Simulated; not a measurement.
System: Rh.

Input file:

```
crystal:
  lattice:
    - [0.0, 1.8186792351, 1.8186792351]
    - [1.8186792351, 0.0, 1.8186792351]
    - [1.8186792351, 1.8186792351, 0.0]
  atoms:
    - { symbol: Rh, position: [0.0, 0.0, 0.0] }
hamiltonian:
  xc: pbesol
  pseudopotentials: { kind: paw_fr }
magnetization:
  noncollinear: true
  spin_orbit: true
kpoints:
  mp_grid: { grid: [12, 12, 12] }
scf:
  occupations: { method: cold, width: 0.025 }
output:
  forces: true
  stress: true
  eigenvalues: true
  write_density: true
  write_potential: true
  elf: true
  volumetric_format: npy
```

Run with:

```sh
dft run input.yaml --threads 2 --pin off --max-ram 5120MiB --backend cpu --events-out ev --progress --plain --runs-dir out
```

Below, planes, directions and counts refer to the conventional cell (a = 3.64 Å, b = 3.64 Å, c = 3.64 Å, α = 90.00°, β = 90.00°, γ = 90.00°).

Space group Fm-3m; computed pressure about 46 GPa in this cell.

Computed with an electronic-structure code Kohn-Sham DFT of a periodic cell, PBEsol, spin-orbit coupling, built-in PAW.

What can the converged valence pseudo-density and electron localisation function tell about the bonding?

Answer. Rh–Rh (2.57 Å): ρ at the midpoint is about 0.46 e/Å³; the ELF is about 0.30 at the midpoint: no localised pair shows between them.

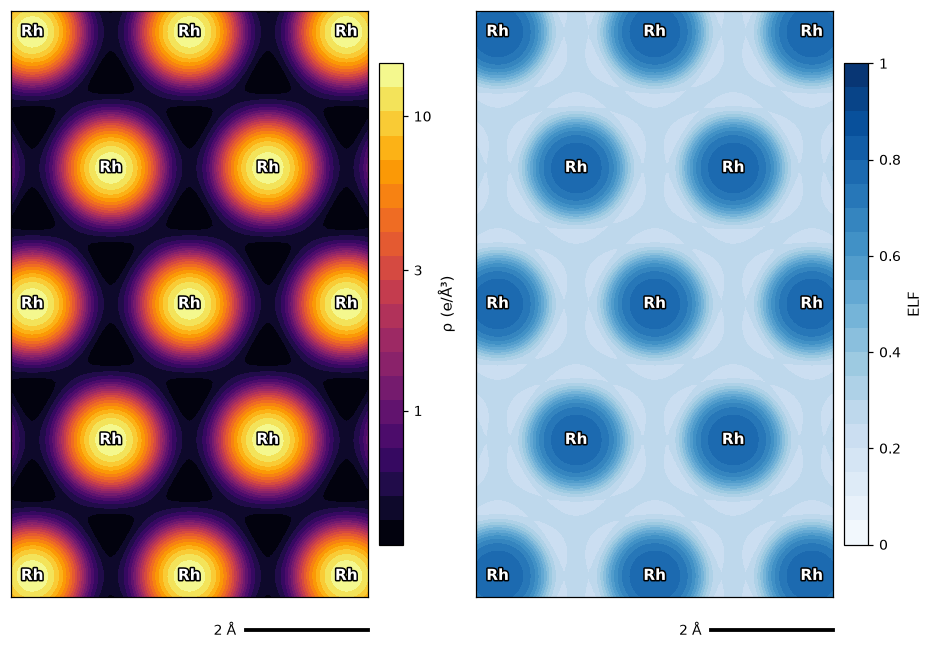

Computed valence pseudo-density and electron localisation function on the (111) plane of the conventional cell, in this order. 

The PBEsol single point with spin-orbit coupling behind this took 2.5 s (wall time) on 2 threads of Arm Neoverse V2, with a peak memory of 0.34 GiB. The host was shared with other jobs. The program was a development build.
